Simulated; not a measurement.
**Run report: CH$_{8}$NOSi, geometry relaxation (part 1 of 2)**

System: CH$_{8}$NOSi, multiplicity 2.
Method: UKS PBE0-D4/def2-SVP.

The input holds or restrains some coordinates. Figures and captions count atoms from 1; the log counts them from 0 in places.

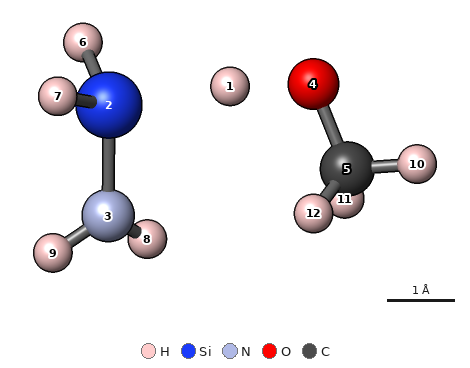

**Figure 1.** The structure as given in the input (ball-and-stick view, seen at a tilt; atoms are numbered from 1 in the order of the input).

Key numbers

- outcome: converged under the restraints of the input
- total energy: −12565.5034 eV
- mean-field energy: −12565.3373 eV
- dispersion energy: −0.1662 eV
- ⟨S²⟩: 0.758
- SCF solution under orbital rotations: stable
- largest force (length of the vector) at the end, held atoms and coordinates included: 2.383 eV/Å
- dipole moment: 2.92 D
- hardware: 8 threads of AMD EPYC, 23 GiB of memory available, shared host
- wall time: 27 s (CPU time 2.8 min)
- peak memory: 0.3 GiB

Input file
```yaml
crystal:
  periodic: [false, false, false]
  atoms:
    - {symbol: H, position_ang: [-0.345500, 0.082000, 1.047300]}
    - {symbol: Si, position_ang: [1.438100, 0.556200, 0.736300]}
    - {symbol: N, position_ang: [1.597700, 0.172900, -0.927800]}
    - {symbol: O, position_ang: [-1.573800, -0.251800, 1.102200]}
    - {symbol: C, position_ang: [-2.048000, -0.490600, -0.168000]}
    - {symbol: H, position_ang: [2.245500, -0.228000, 1.672500]}
    - {symbol: H, position_ang: [1.630500, 1.991400, 0.857200]}
    - {symbol: H, position_ang: [1.362600, -0.743500, -1.272400]}
    - {symbol: H, position_ang: [2.309900, 0.597000, -1.502900]}
    - {symbol: H, position_ang: [-3.127300, -0.654800, -0.077700]}
    - {symbol: H, position_ang: [-1.601000, -1.389800, -0.619800]}
    - {symbol: H, position_ang: [-1.888700, 0.359000, -0.846900]}
basis:
  gaussian: {orbitals: def2-SVP}
magnetization: {spin_polarized: true, initial_magnetization: 1}
hamiltonian: {xc: pbe0, dispersion: d4}
relax: {f_tol: 0.04, max_steps: 150, escape_saddle: false, constraints: [{distance: [0, 3]}, {distance: [0, 1]}]}
```

Command:
```bash
dft run in.yaml --threads 8 --pin off --events-out ev --progress --plain --max-ram 19148MiB
```

Log
```
Functional definition: PBE0
  name "PBE0"
  cite "Adamo & Barone, J. Chem. Phys. 110, 6158 (1999) doi:10.1063/1.478522"
  cite "Perdew, Burke & Ernzerhof, Phys. Rev. Lett. 77, 3865 (1996) doi:10.1103/PhysRevLett.77.3865"
  parent pbe
  parameter a = 0.25
  parameter kappa = 0.804
  parameter beta = 0.06672455060314922
  exchange = (1 - a)*pbe_x(kappa = kappa, mu = beta*pi^2/3) + a*exact_x
  correlation = pbe_c(beta = beta)
1080 factors; integrals over basis functions are off by at most 5.5e-4 eV
mean field evaluation 1: about -12556.7125 eV, gradient 4.5e1 eV
mean field evaluation 2: about -12541.1090 eV, gradient 7.3e1 eV
mean field evaluation 4: about -12564.9656 eV, gradient 5.9e0 eV
mean field evaluation 8: about -12565.1323 eV, gradient 2.8e-1 eV
mean field evaluation 16: about -12565.1340 eV, gradient 1.2e-3 eV
mean field -12565.13399929 eV, -461.7601575202 hartree, gradient 3.2e-5 eV, S^2 0.758798; 0 other end points of the search recorded, 0 dependent functions left out
the calculation of the forces begins
reference -12565.13402692 eV, -461.7601585356 hartree; 22, 21 occupied and 78, 79 virtual orbitals, 1080 factors
relax step   1: F+E_penalty+E_count = -12565.29348358 eV  Δ(F+E_penalty+E_count) = +0.000e0 eV  max|allowed force component| = 7.118e-1 eV/Å  Δτ_max = 0.0000 Å  (33 SCF iters, accepted)
  distance H 0 - O 3 held at 1.274032 Å   reaction = +2.5199e0 eV/Å
  distance H 0 - Si 1 held at 1.871581 Å   reaction = +9.6839e-1 eV/Å
these checks for a lower state are left out or cut short: starts, cluster_reference, orbital_swaps, neighbouring_geometries, increment
1080 factors; integrals over basis functions are off by at most 6.0e-4 eV
mean field -12565.21392206 eV, -461.7630946278 hartree, gradient 1.4e-5 eV, S^2 0.758729; 0 other end points of the search recorded, 0 dependent functions left out
[... from here on the field's lines of each further geometry are left out, up to the last ...]
relax step   2: F+E_penalty+E_count = -12565.37481108 eV  Δ(F+E_penalty+E_count) = -8.133e-2 eV  max|allowed force component| = 4.320e-1 eV/Å  Δτ_max = 0.1858 Å  (37 SCF iters, accepted)
relax step   3: F+E_penalty+E_count = -12565.38981204 eV  Δ(F+E_penalty+E_count) = -1.500e-2 eV  max|allowed force component| = 6.422e-1 eV/Å  Δτ_max = 0.1921 Å  (37 SCF iters, accepted)
relax step   4: F+E_penalty+E_count = -12565.41280804 eV  Δ(F+E_penalty+E_count) = -2.300e-2 eV  max|allowed force component| = 4.556e-1 eV/Å  Δτ_max = 0.0880 Å  (36 SCF iters, accepted)
relax step   5: F+E_penalty+E_count = -12565.45011750 eV  Δ(F+E_penalty+E_count) = -3.731e-2 eV  max|allowed force component| = 4.740e-1 eV/Å  Δτ_max = 0.2000 Å  (36 SCF iters, accepted)
relax step   6: F+E_penalty+E_count = -12565.47215597 eV  Δ(F+E_penalty+E_count) = -2.204e-2 eV  max|allowed force component| = 3.267e-1 eV/Å  Δτ_max = 0.2000 Å  (35 SCF iters, accepted)
relax step   7: F+E_penalty+E_count = -12565.48349267 eV  Δ(F+E_penalty+E_count) = -1.134e-2 eV  max|allowed force component| = 5.363e-2 eV/Å  Δτ_max = 0.1421 Å  (35 SCF iters, accepted)
relax step   8: F+E_penalty+E_count = -12565.48409585 eV  Δ(F+E_penalty+E_count) = -6.032e-4 eV  max|allowed force component| = 2.971e-1 eV/Å  Δτ_max = 0.0952 Å  (33 SCF iters, accepted)
relax step   9: F+E_penalty+E_count = -12565.48768980 eV  Δ(F+E_penalty+E_count) = -3.594e-3 eV  max|allowed force component| = 7.802e-2 eV/Å  Δτ_max = 0.0345 Å  (35 SCF iters, accepted)
relax step  10: F+E_penalty+E_count = -12565.48817660 eV  Δ(F+E_penalty+E_count) = -4.868e-4 eV  max|allowed force component| = 5.724e-2 eV/Å  Δτ_max = 0.0176 Å  (30 SCF iters, accepted)
relax step  11: F+E_penalty+E_count = -12565.48881426 eV  Δ(F+E_penalty+E_count) = -6.377e-4 eV  max|allowed force component| = 6.414e-3 eV/Å  Δτ_max = 0.0391 Å  (35 SCF iters, accepted)
relax step  12: F+E_penalty+E_count = -12565.48261283 eV  Δ(F+E_penalty+E_count) = +6.201e-3 eV  max|allowed force component| = 3.795e-1 eV/Å  Δτ_max = 0.1986 Å  (34 SCF iters, rejected (line search))
relax step  13: F+E_penalty+E_count = -12565.48985024 eV  Δ(F+E_penalty+E_count) = -1.036e-3 eV  max|allowed force component| = 4.161e-2 eV/Å  Δτ_max = 0.0795 Å  (35 SCF iters, accepted)
relax step  14: F+E_penalty+E_count = -12565.49023064 eV  Δ(F+E_penalty+E_count) = -3.804e-4 eV  max|allowed force component| = 1.490e-1 eV/Å  Δτ_max = 0.0976 Å  (35 SCF iters, accepted)
relax step  15: F+E_penalty+E_count = -12565.49171101 eV  Δ(F+E_penalty+E_count) = -1.480e-3 eV  max|allowed force component| = 8.452e-2 eV/Å  Δτ_max = 0.0213 Å  (30 SCF iters, accepted)
relax step  16: F+E_penalty+E_count = -12565.49416012 eV  Δ(F+E_penalty+E_count) = -2.449e-3 eV  max|allowed force component| = 1.886e-2 eV/Å  Δτ_max = 0.0831 Å  (35 SCF iters, accepted)
relax step  17: F+E_penalty+E_count = -12565.49615741 eV  Δ(F+E_penalty+E_count) = -1.997e-3 eV  max|allowed force component| = 1.463e-1 eV/Å  Δτ_max = 0.1244 Å  (33 SCF iters, accepted)
relax step  18: F+E_penalty+E_count = -12565.49691808 eV  Δ(F+E_penalty+E_count) = -7.607e-4 eV  max|allowed force component| = 2.305e-1 eV/Å  Δτ_max = 0.1003 Å  (35 SCF iters, accepted)
relax step  19: F+E_penalty+E_count = -12565.49990604 eV  Δ(F+E_penalty+E_count) = -2.988e-3 eV  max|allowed force component| = 8.880e-2 eV/Å  Δτ_max = 0.0457 Å  (35 SCF iters, accepted)
relax step  20: F+E_penalty+E_count = -12565.50129603 eV  Δ(F+E_penalty+E_count) = -1.390e-3 eV  max|allowed force component| = 1.937e-2 eV/Å  Δτ_max = 0.0484 Å  (37 SCF iters, accepted)
relax step  21: F+E_penalty+E_count = -12565.50188179 eV  Δ(F+E_penalty+E_count) = -5.858e-4 eV  max|allowed force component| = 8.737e-2 eV/Å  Δτ_max = 0.1045 Å  (35 SCF iters, accepted)
relax step  22: F+E_penalty+E_count = -12565.50290018 eV  Δ(F+E_penalty+E_count) = -1.018e-3 eV  max|allowed force component| = 6.434e-2 eV/Å  Δτ_max = 0.0426 Å  (35 SCF iters, accepted)
the calculation of the forces begins
reference -12565.33727029 eV, -461.7676275916 hartree; 22, 21 occupied and 78, 79 virtual orbitals, 1080 factors
relax step  23: F+E_penalty+E_count = -12565.50339904 eV  Δ(F+E_penalty+E_count) = -4.989e-4 eV  max|allowed force component| = 1.843e-2 eV/Å  Δτ_max = 0.0204 Å  (35 SCF iters, accepted)
  distance H 0 - O 3 held at 1.274032 Å   reaction = +2.3824e0 eV/Å
  distance H 0 - Si 1 held at 1.871581 Å   reaction = +4.7955e-1 eV/Å
1080 factors; integrals over basis functions are off by at most 6.3e-4 eV
mean field evaluation 192: about -12565.3372 eV, gradient 1.3e-4 eV
```

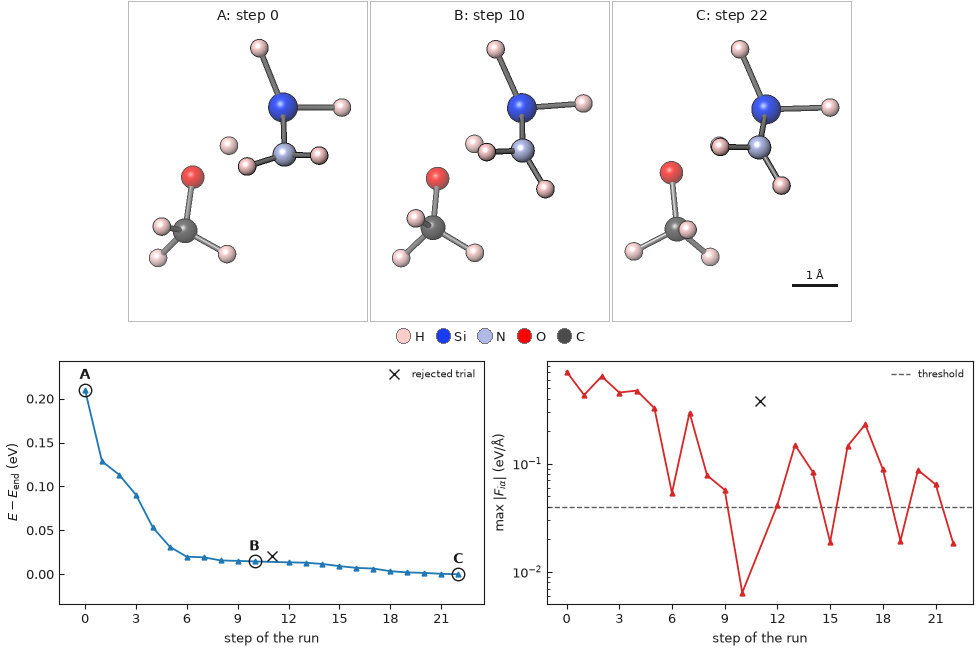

**Figure 2.** Frames of the restrained relaxation (ball-and-stick view, seen at an oblique angle) above the curves, on which the letters mark them (the first geometry is step 0 here and step 1 in the log).

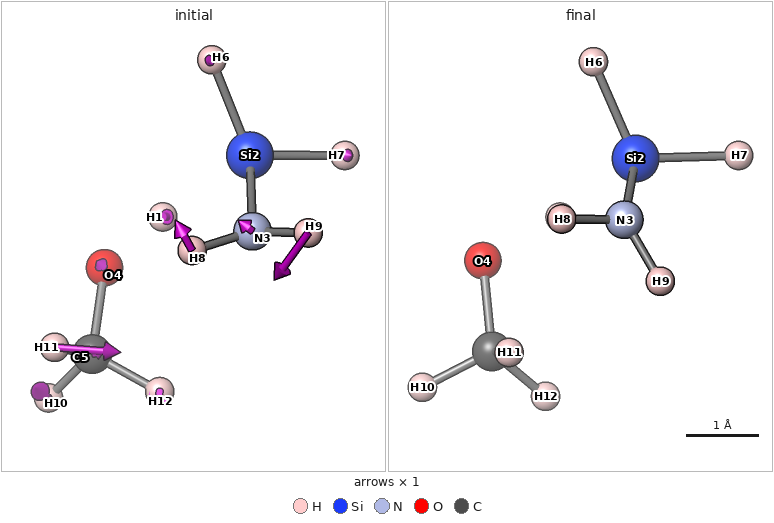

**Figure 3.** Before (left) and after (right) the restrained relaxation, at one scale (ball-and-stick view, seen at an oblique angle). The pink arrows give the displacements, at true length. The energy falls by 0.210 eV in 22 geometry steps. The largest force component left free by the constraints goes from 0.71 to 0.018 eV/Å. The line search rejected the trial step at point 11 (counted from 0) and went back. The largest move after the best rigid fit is that of H11, 0.97 Å. Largest moves by element: H 0.97 Å, N 0.29 Å, O 0.23 Å, C 0.19 Å, Si 0.07 Å. Among the contacts that change: Si2–H7 1.453 → 1.495 Å, Si2–H6 1.464 → 1.493 Å, Si2–N3 1.715 → 1.725 Å, C5–H10 1.095 → 1.105 Å. Among the angles that change: N3–Si2–H6 116.7° → 108.7°. (Atoms are counted from 1 in the order of the input.)

```
mean field -12565.33724339 eV, -461.7676266029 hartree, gradient 1.6e-5 eV, S^2 0.758167; 1 other end points of the search recorded, 0 dependent functions left out
the calculation of the forces begins
reference -12565.33727029 eV, -461.7676275916 hartree; 22, 21 occupied and 78, 79 virtual orbitals, 1080 factors
Total energy: -12565.50342595 eV, -461.7737336995 hartree
Atom 0 at    -0.429227     0.309948     1.168743 Å, force    -1.471995    -1.320989    -0.250564 eV/Å
Atom 1 at     1.377710     0.543625     0.740736 Å, force    -0.462954    -0.041443     0.126567 eV/Å
Atom 2 at     1.677459    -0.103446    -0.830068 Å, force     0.001440    -0.002901    -0.008413 eV/Å
Atom 3 at    -1.463836    -0.429341     1.090055 Å, force     1.933856     1.386226     0.139173 eV/Å
Atom 4 at    -1.916453    -0.335234    -0.215341 Å, force     0.009707    -0.011289     0.001313 eV/Å
Atom 5 at     2.114883    -0.276988     1.746155 Å, force    -0.000669    -0.001365    -0.000872 eV/Å
Atom 6 at     1.795230     1.979608     0.749036 Å, force    -0.000356    -0.002219     0.002998 eV/Å
Atom 7 at     1.621703    -1.103305    -0.989546 Å, force     0.002780    -0.014512    -0.007697 eV/Å
Atom 8 at     1.428699     0.416944    -1.663850 Å, force    -0.001677     0.000697    -0.003239 eV/Å
Atom 9 at    -2.734230    -1.068343    -0.339207 Å, force    -0.001247    -0.004451     0.000152 eV/Å
Atom 10 at    -1.145286    -0.594025    -0.972354 Å, force    -0.005529     0.004046     0.001033 eV/Å
Atom 11 at    -2.326654     0.660557    -0.484360 Å, force    -0.003355     0.008201    -0.000451 eV/Å
Dipole moment:     0.286370     0.055615    -0.532428 e Å
```

Trajectory as extended XYZ (Å, eV, eV/Å), 18 of the 23 frames kept, from step=1 to step=23
```
12
Properties=species:S:1:pos:R:3:forces:R:3 step=1 energy=-12565.29348
H    -0.3455    0.0820    1.0473   -1.7348  -0.4420   0.0880
Si    1.4381    0.5562    0.7363   -1.2204  -0.5084  -0.4556
N     1.5977    0.1729   -0.9278    0.0558  -0.0150  -0.0720
O    -1.5738   -0.2518    1.1022    2.2039   0.6972   0.4830
C    -2.0480   -0.4906   -0.1680    0.5299   0.0916   0.1695
H     2.2455   -0.2280    1.6725    0.3549  -0.2855   0.5047
H     1.6305    1.9914    0.8572    0.2004   0.7118   0.2203
H     1.3626   -0.7435   -1.2724   -0.0603  -0.3190  -0.0672
H     2.3099    0.5970   -1.5029    0.0962   0.2242  -0.1761
H    -3.1273   -0.6548   -0.0777   -0.3301  -0.0701  -0.0503
H    -1.6010   -1.3898   -0.6198   -0.0260  -0.2540  -0.3111
H    -1.8887    0.3590   -0.8469   -0.0694   0.1693  -0.3332
12
Properties=species:S:1:pos:R:3:forces:R:3 step=2 energy=-12565.37481
H    -0.3962    0.1006    1.1595   -1.7378  -0.5103  -0.2258
Si    1.3671    0.5131    0.6867   -0.5859  -0.1216   0.0547
N     1.6129    0.1278   -0.9753    0.2898  -0.1953  -0.3114
O    -1.6251   -0.2352    1.1699    2.1840   0.6107  -0.0770
C    -2.0108   -0.4666   -0.1431    0.0310   0.0371   0.2403
H     2.1869   -0.2441    1.6769    0.0778  -0.1390   0.0819
H     1.5922    1.9693    0.8533    0.0455   0.1707  -0.0126
H     1.5199   -0.8329   -1.3146    0.0798   0.4218   0.1224
H     2.2359    0.6859   -1.5697   -0.4320  -0.2603   0.2815
H    -3.1021   -0.6423   -0.1271   -0.0042  -0.0084  -0.0133
H    -1.5476   -1.3654   -0.5963    0.0348  -0.0461  -0.0653
H    -1.8331    0.3898   -0.8203    0.0171   0.0409  -0.0755
12
Properties=species:S:1:pos:R:3:forces:R:3 step=4 energy=-12565.41281
H    -0.4004    0.1078    1.1625   -1.7936  -0.4839  -0.1073
Si    1.3751    0.4956    0.7153   -0.5743  -0.0616   0.1097
N     1.5944    0.0774   -0.9415    0.3884   0.1468  -0.3020
O    -1.6336   -0.2121    1.1632    2.2747   0.5956  -0.0768
C    -1.9894   -0.4463   -0.1556   -0.0008   0.0004   0.1129
H     2.2151   -0.2757    1.6907    0.0003  -0.0360  -0.0685
H     1.6132    1.9629    0.8508    0.0125  -0.0040  -0.0275
H     1.6493   -0.8909   -1.2529   -0.0166   0.2886   0.0116
H     1.9687    0.7442   -1.6278   -0.3200  -0.4556   0.3972
H    -3.0795   -0.6348   -0.1650    0.0124  -0.0026  -0.0162
H    -1.5065   -1.3395   -0.6057    0.0118   0.0059  -0.0132
H    -1.8063    0.4114   -0.8340    0.0051   0.0064  -0.0200
```
